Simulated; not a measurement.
## Run report: CH₅FSeSi₂, molecular dynamics (part 1 of 2)

CH₅FSeSi₂, SMILES F[SiH]1C[SiH]1[SeH], computed with RKS BLYP/def2-SVP.

The geometry comes from this level: PBE0-D4/def2-TZVP. Figures and captions count atoms from 1; the log counts them from 0 in places.

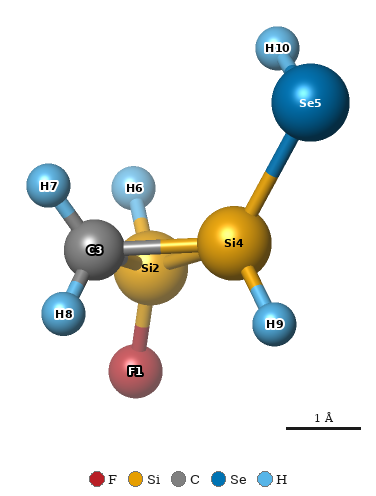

Figure 1. The starting structure (ball-and-stick view, seen at a tilt; atoms are numbered from 1 in the order of the input). Bond lengths as drawn: C–H 1.09 Å, C–Si 1.87 to 1.91 Å, F–Si 1.60 Å, H–Se 1.47 Å, H–Si 1.48 Å, Se–Si 2.27 Å and Si–Si 2.24 Å.

Results in brief:

- outcome: finished
- mean temperature over the second half: 238 K
- trajectory: 50 steps, 100 fs
- ensemble: nvt_langevin
- temperature in the input: 300 K
- time step: 2 fs
- potential energy (last step): −84924.8249 eV
- SCF solution under orbital rotations (last step): stable
- largest force (length of the vector) (last step): 1.956 eV/Å
- dipole moment (last step): 1.17 D
- hardware: 4 threads of AMD EPYC, 15 GiB of memory available, shared host
- wall time: 29 s (CPU time 1.7 min)
- peak memory: 0.48 GiB

Remarks:

So short a trajectory is not equilibrated. The logged temperature at the start can lie below the typed one, since it is counted over all degrees of freedom.

The input:
```yaml
crystal:
  periodic: [false, false, false]
  atoms:
    - {symbol: F, position_ang: [-0.018033, -0.264657, 2.801647]}
    - {symbol: Si, position_ang: [0.446541, 0.096379, 1.315660]}
    - {symbol: C, position_ang: [0.177015, -1.170172, -0.035884]}
    - {symbol: Si, position_ang: [-0.900625, 0.356886, -0.452658]}
    - {symbol: Se, position_ang: [-0.502631, 1.629191, -2.292530]}
    - {symbol: H, position_ang: [1.795521, 0.704735, 1.372260]}
    - {symbol: H, position_ang: [1.033375, -1.443626, -0.651141]}
    - {symbol: H, position_ang: [-0.430285, -2.047659, 0.192620]}
    - {symbol: H, position_ang: [-2.352994, 0.066691, -0.417203]}
    - {symbol: H, position_ang: [0.835217, 2.020931, -1.829774]}
basis:
  gaussian: {orbitals: def2-SVP}
hamiltonian: {xc: {name: BLYP}}
md: {timestep: 2 fs, n_steps: 50, ensemble: nvt_langevin, temperature: 300, initial_velocities: maxwell_boltzmann, friction: 0.01, seed: 327}
```

Launched with:
```bash
dft run in.yaml --threads 4 --pin off --events-out ev --progress --plain --max-ram 10444MiB
```

Output:
```
Functional definition: BLYP
  name "BLYP"
  cite "Becke, Phys. Rev. A 38, 3098 (1988) doi:10.1103/PhysRevA.38.3098"
  cite "Lee, Yang & Parr, Phys. Rev. B 37, 785 (1988) doi:10.1103/PhysRevB.37.785"
  parameter beta = 0.0042
  parameter a = 0.04918
  parameter b = 0.132
  parameter c = 0.2533
  parameter d = 0.349
  exchange = b88_x(beta = beta)
  correlation = lyp_c(a = a, b = b, c = c, d = d)
1334 factors; their error is unknown
mean field evaluation 1: about -84914.4433 eV, gradient 6.8e1 eV
mean field evaluation 2: about -84886.7695 eV, gradient 1.1e2 eV
mean field evaluation 4: about -84924.8165 eV, gradient 1.0e1 eV
mean field evaluation 8: about -84925.1563 eV, gradient 3.0e-1 eV
mean field evaluation 16: about -84924.9839 eV, gradient 5.1e-4 eV
mean field -84924.98385790 eV, -3120.9355925561 hartree, gradient 2.3e-5 eV, S^2 0.000000; 0 other end points of the search recorded, 0 dependent functions left out
the calculation of the forces begins
reference -84924.98420156 eV, -3120.9356051854 hartree; 41, 41 occupied and 80, 80 virtual orbitals, 1334 factors
md step     0: t =     0.00 fs  T =   270.0 K  F+E_penalty+E_count = -84924.98385790 eV  E_kin = 0.349002 eV  (30 SCF iters)
these checks for a lower state are left out or cut short: starts, cluster_reference, orbital_swaps, neighbouring_geometries, increment
1334 factors; their error is unknown
mean field -84924.96335977 eV, -3120.9348392638 hartree, gradient 2.3e-5 eV, S^2 0.000000; 0 other end points of the search recorded, 0 dependent functions left out
the calculation of the forces begins
reference -84924.96370353 eV, -3120.9348518970 hartree; 41, 41 occupied and 80, 80 virtual orbitals, 1334 factors
md step     1: t =     2.00 fs  T =   284.5 K  F+E_penalty+E_count = -84924.96335977 eV  E_kin = 0.367805 eV  (30 SCF iters)
[... from here on the SCF iterations and repeated set-up lines of each step are left out, up to the last step ...]
md step     2: t =     4.00 fs  T =   236.1 K  F+E_penalty+E_count = -84924.90329561 eV  E_kin = 0.305158 eV  (31 SCF iters)
md step     3: t =     6.00 fs  T =   237.5 K  F+E_penalty+E_count = -84924.93061960 eV  E_kin = 0.307002 eV  (31 SCF iters)
md step     4: t =     8.00 fs  T =   226.2 K  F+E_penalty+E_count = -84924.88827154 eV  E_kin = 0.292341 eV  (31 SCF iters)
md step     5: t =    10.00 fs  T =   255.8 K  F+E_penalty+E_count = -84924.88436733 eV  E_kin = 0.330637 eV  (31 SCF iters)
md step     6: t =    12.00 fs  T =   239.1 K  F+E_penalty+E_count = -84924.87864989 eV  E_kin = 0.309105 eV  (30 SCF iters)
md step     7: t =    14.00 fs  T =   218.6 K  F+E_penalty+E_count = -84924.84772146 eV  E_kin = 0.282569 eV  (31 SCF iters)
md step     8: t =    16.00 fs  T =   252.0 K  F+E_penalty+E_count = -84924.87327573 eV  E_kin = 0.325699 eV  (31 SCF iters)
md step     9: t =    18.00 fs  T =   246.7 K  F+E_penalty+E_count = -84924.85374991 eV  E_kin = 0.318877 eV  (31 SCF iters)
md step    10: t =    20.00 fs  T =   237.7 K  F+E_penalty+E_count = -84924.87880837 eV  E_kin = 0.307285 eV  (30 SCF iters)
md step    11: t =    22.00 fs  T =   275.9 K  F+E_penalty+E_count = -84924.90543460 eV  E_kin = 0.356569 eV  (32 SCF iters)
md step    12: t =    24.00 fs  T =   256.4 K  F+E_penalty+E_count = -84924.91327445 eV  E_kin = 0.331374 eV  (31 SCF iters)
md step    13: t =    26.00 fs  T =   268.8 K  F+E_penalty+E_count = -84924.93429972 eV  E_kin = 0.347503 eV  (32 SCF iters)
md step    14: t =    28.00 fs  T =   286.6 K  F+E_penalty+E_count = -84924.95119644 eV  E_kin = 0.370511 eV  (31 SCF iters)
md step    15: t =    30.00 fs  T =   268.6 K  F+E_penalty+E_count = -84924.93500934 eV  E_kin = 0.347143 eV  (31 SCF iters)
md step    16: t =    32.00 fs  T =   244.7 K  F+E_penalty+E_count = -84924.89352396 eV  E_kin = 0.316261 eV  (31 SCF iters)
md step    17: t =    34.00 fs  T =   229.0 K  F+E_penalty+E_count = -84924.88683400 eV  E_kin = 0.295946 eV  (31 SCF iters)
md step    18: t =    36.00 fs  T =   225.7 K  F+E_penalty+E_count = -84924.87113159 eV  E_kin = 0.291716 eV  (31 SCF iters)
md step    19: t =    38.00 fs  T =   220.1 K  F+E_penalty+E_count = -84924.87870960 eV  E_kin = 0.284484 eV  (32 SCF iters)
md step    20: t =    40.00 fs  T =   213.5 K  F+E_penalty+E_count = -84924.88673369 eV  E_kin = 0.275932 eV  (31 SCF iters)
md step    21: t =    42.00 fs  T =   257.0 K  F+E_penalty+E_count = -84924.89354455 eV  E_kin = 0.332232 eV  (31 SCF iters)
md step    22: t =    44.00 fs  T =   268.3 K  F+E_penalty+E_count = -84924.92286113 eV  E_kin = 0.346789 eV  (31 SCF iters)
md step    23: t =    46.00 fs  T =   259.5 K  F+E_penalty+E_count = -84924.86017514 eV  E_kin = 0.335386 eV  (31 SCF iters)
md step    24: t =    48.00 fs  T =   222.1 K  F+E_penalty+E_count = -84924.80557883 eV  E_kin = 0.287080 eV  (31 SCF iters)
md step    25: t =    50.00 fs  T =   216.5 K  F+E_penalty+E_count = -84924.82032055 eV  E_kin = 0.279887 eV  (31 SCF iters)
md step    26: t =    52.00 fs  T =   165.4 K  F+E_penalty+E_count = -84924.76958673 eV  E_kin = 0.213824 eV  (31 SCF iters)
md step    27: t =    54.00 fs  T =   164.9 K  F+E_penalty+E_count = -84924.78286194 eV  E_kin = 0.213208 eV  (32 SCF iters)
md step    28: t =    56.00 fs  T =   180.0 K  F+E_penalty+E_count = -84924.77737888 eV  E_kin = 0.232642 eV  (30 SCF iters)
md step    29: t =    58.00 fs  T =   218.6 K  F+E_penalty+E_count = -84924.79976547 eV  E_kin = 0.282625 eV  (31 SCF iters)
md step    30: t =    60.00 fs  T =   271.3 K  F+E_penalty+E_count = -84924.87345552 eV  E_kin = 0.350618 eV  (31 SCF iters)
md step    31: t =    62.00 fs  T =   252.5 K  F+E_penalty+E_count = -84924.84900099 eV  E_kin = 0.326371 eV  (31 SCF iters)
md step    32: t =    64.00 fs  T =   268.3 K  F+E_penalty+E_count = -84924.87243883 eV  E_kin = 0.346768 eV  (31 SCF iters)
md step    33: t =    66.00 fs  T =   216.0 K  F+E_penalty+E_count = -84924.87802720 eV  E_kin = 0.279157 eV  (31 SCF iters)
md step    34: t =    68.00 fs  T =   230.0 K  F+E_penalty+E_count = -84924.85119349 eV  E_kin = 0.297310 eV  (31 SCF iters)
md step    35: t =    70.00 fs  T =   210.0 K  F+E_penalty+E_count = -84924.85805072 eV  E_kin = 0.271496 eV  (31 SCF iters)
md step    36: t =    72.00 fs  T =   233.7 K  F+E_penalty+E_count = -84924.83584427 eV  E_kin = 0.302117 eV  (30 SCF iters)
md step    37: t =    74.00 fs  T =   258.8 K  F+E_penalty+E_count = -84924.84436107 eV  E_kin = 0.334573 eV  (31 SCF iters)
md step    38: t =    76.00 fs  T =   298.6 K  F+E_penalty+E_count = -84924.88866625 eV  E_kin = 0.385990 eV  (30 SCF iters)
md step    39: t =    78.00 fs  T =   279.5 K  F+E_penalty+E_count = -84924.85275268 eV  E_kin = 0.361223 eV  (31 SCF iters)
md step    40: t =    80.00 fs  T =   278.5 K  F+E_penalty+E_count = -84924.87797457 eV  E_kin = 0.360053 eV  (31 SCF iters)
md step    41: t =    82.00 fs  T =   271.1 K  F+E_penalty+E_count = -84924.89493659 eV  E_kin = 0.350428 eV  (31 SCF iters)
md step    42: t =    84.00 fs  T =   251.5 K  F+E_penalty+E_count = -84924.82868378 eV  E_kin = 0.325039 eV  (31 SCF iters)
md step    43: t =    86.00 fs  T =   261.6 K  F+E_penalty+E_count = -84924.79275156 eV  E_kin = 0.338201 eV  (32 SCF iters)
md step    44: t =    88.00 fs  T =   244.5 K  F+E_penalty+E_count = -84924.75943383 eV  E_kin = 0.316065 eV  (31 SCF iters)
md step    45: t =    90.00 fs  T =   242.3 K  F+E_penalty+E_count = -84924.77749545 eV  E_kin = 0.313247 eV  (31 SCF iters)
md step    46: t =    92.00 fs  T =   239.7 K  F+E_penalty+E_count = -84924.78518191 eV  E_kin = 0.309879 eV  (31 SCF iters)
md step    47: t =    94.00 fs  T =   212.2 K  F+E_penalty+E_count = -84924.76995909 eV  E_kin = 0.274292 eV  (31 SCF iters)
md step    48: t =    96.00 fs  T =   235.7 K  F+E_penalty+E_count = -84924.81769543 eV  E_kin = 0.304631 eV  (32 SCF iters)
md step    49: t =    98.00 fs  T =   252.9 K  F+E_penalty+E_count = -84924.81306863 eV  E_kin = 0.326844 eV  (32 SCF iters)
these checks for a lower state are left out or cut short: starts, cluster_reference, orbital_swaps, neighbouring_geometries, increment
1334 factors; their error is unknown
mean field -84924.82459544 eV, -3120.9297397689 hartree, gradient 8.4e-6 eV, S^2 0.000000; 0 other end points of the search recorded, 0 dependent functions left out
the calculation of the forces begins
reference -84924.82494269 eV, -3120.9297525300 hartree; 41, 41 occupied and 80, 80 virtual orbitals, 1334 factors
1334 factors; their error is unknown
mean field evaluation 416: about -84924.8246 eV, gradient 8.5e-6 eV
mean field -84924.82459544 eV, -3120.9297397689 hartree, gradient 8.5e-6 eV, S^2 0.000000; 1 other end points of the search recorded, 0 dependent functions left out
the calculation of the forces begins
reference -84924.82494269 eV, -3120.9297525300 hartree; 41, 41 occupied and 80, 80 virtual orbitals, 1334 factors
md step    50: t =   100.00 fs  T =   246.1 K  F+E_penalty+E_count = -84924.82459544 eV  E_kin = 0.318113 eV  (33 SCF iters)
```

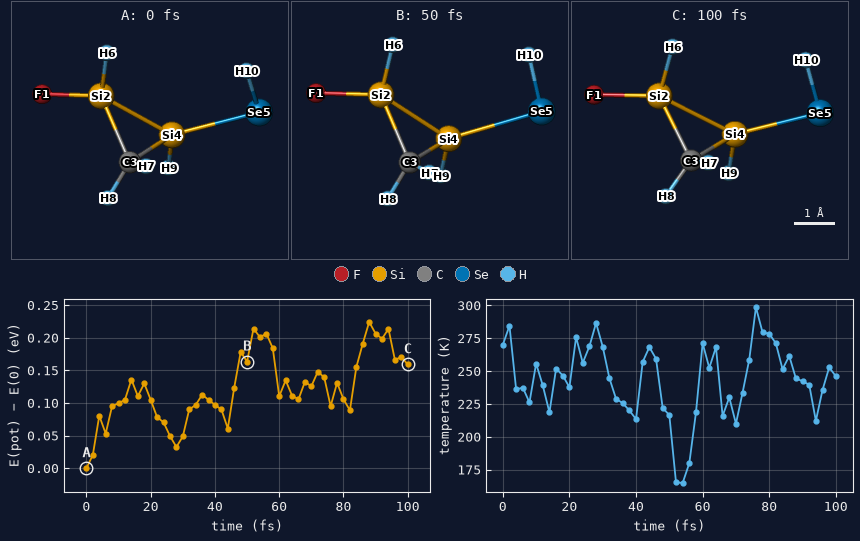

Figure 2. Frames of the molecular dynamics (ball-and-stick, seen at a tilt) above the curves, on which the letters mark them. The trajectory kept here has 51 frames over 100 fs. The temperature starts at 270 K, ranges from 165 to 299 K and averages 238 K over the second half. The potential energy ends 0.159 eV above its first value. After an unweighted best fit of the last frame on the first, the root-mean-square displacement is 0.16 Å.

```
Total energy: -84924.82494269 eV, -3120.9297525300 hartree
Atom 0 at    -0.211991    -0.172598     3.029715 Å, force    -0.012763     0.279193    -0.778811 eV/Å
Atom 1 at     0.171376     0.316235     1.477407 Å, force     0.118406     0.640592     0.234533 eV/Å
Atom 2 at     0.482865    -0.970402     0.158403 Å, force     1.697869    -0.127897    -0.392356 eV/Å
Atom 3 at    -0.912324     0.187305    -0.602733 Å, force     0.018703    -1.026597     1.664327 eV/Å
Atom 4 at    -0.427135     1.371193    -2.435972 Å, force    -0.023967     0.361488    -1.016999 eV/Å
Atom 5 at     1.148418     1.489260     1.560435 Å, force    -0.217916    -0.447930     0.149886 eV/Å
Atom 6 at     1.532722    -0.994438    -0.300271 Å, force    -0.881757     0.229901     0.370943 eV/Å
Atom 7 at     0.286348    -2.016437     0.449029 Å, force    -0.522900    -0.183344    -0.166382 eV/Å
Atom 8 at    -2.119385    -0.653476    -0.759746 Å, force    -0.370291    -0.026468    -0.208792 eV/Å
Atom 9 at     0.236504     2.427465    -1.655664 Å, force     0.194616     0.301062     0.143650 eV/Å
Dipole moment:     0.149385     0.053337    -0.186009 e Å
```

Trajectory as extended XYZ (Å, eV, eV/Å), 20 of the 51 frames kept, from step=0 to step=50:
```
10
Properties=species:S:1:pos:R:3:forces:R:3 step=0 time_fs=0.0 energy=-84924.98386 temperature=270.0
F    -0.0180   -0.2647    2.8016   -0.4843  -0.3731   1.5758
Si    0.4465    0.0964    1.3157    0.5627   0.5113  -0.7988
C     0.1770   -1.1702   -0.0359    0.0465  -0.0985  -0.0019
Si   -0.9006    0.3569   -0.4527   -0.3840   0.1865  -0.0242
Se   -0.5026    1.6292   -2.2925   -0.3085   0.2484  -0.6428
H     1.7955    0.7047    1.3723    0.2646   0.1241   0.0081
H     1.0334   -1.4436   -0.6511    0.4604  -0.1877  -0.3442
H    -0.4303   -2.0477    0.1926   -0.2962  -0.4864   0.1088
H    -2.3530    0.0667   -0.4172   -0.2627  -0.0579   0.0085
H     0.8352    2.0209   -1.8298    0.4015   0.1333   0.1108
10
Properties=species:S:1:pos:R:3:forces:R:3 step=3 time_fs=6.0 energy=-84924.93062 temperature=237.5
F    -0.0410   -0.2640    2.8383   -0.0759  -0.0706   0.7787
Si    0.4337    0.1117    1.3332   -0.1416   0.3403  -0.4974
C     0.1991   -1.1634   -0.0040    0.1529  -0.2873  -0.6727
Si   -0.9218    0.3580   -0.4814   -0.3609  -0.2356   0.8933
Se   -0.4847    1.6208   -2.2948    0.2531   0.6769  -0.8528
H     1.8016    0.6694    1.2682    0.2942   0.2054   0.2757
H     1.1311   -1.3222   -0.6176   -0.6417  -0.3376   0.2780
H    -0.4512   -2.0461    0.1720    0.3866  -0.1332  -0.1270
H    -2.4149    0.0530   -0.3940    0.4893   0.0887  -0.1473
H     0.8442    2.1895   -1.8587   -0.3560  -0.2470   0.0715
10
Properties=species:S:1:pos:R:3:forces:R:3 step=5 time_fs=10.0 energy=-84924.88437 temperature=255.8
F    -0.0553   -0.2626    2.8706    0.2063   0.1673  -0.0089
Si    0.4279    0.1255    1.3416    0.1694   0.3859   0.0817
C     0.2132   -1.1586    0.0171   -0.5636   0.6389  -0.2594
Si   -0.9428    0.3535   -0.4938    1.0568  -0.1511   1.1387
Se   -0.4742    1.6142   -2.2957    0.0425   0.6566  -1.0458
H     1.8515    0.6814    1.2492   -0.4904  -0.0695   0.3609
H     1.1143   -1.2944   -0.5662    0.6095  -0.3931  -0.5279
H    -0.3892   -2.0485    0.1261   -0.2755  -0.8689   0.1520
H    -2.3720    0.0510   -0.4131   -0.5485  -0.1291  -0.0936
H     0.8095    2.2590   -1.8632   -0.2065  -0.2369   0.2022
```
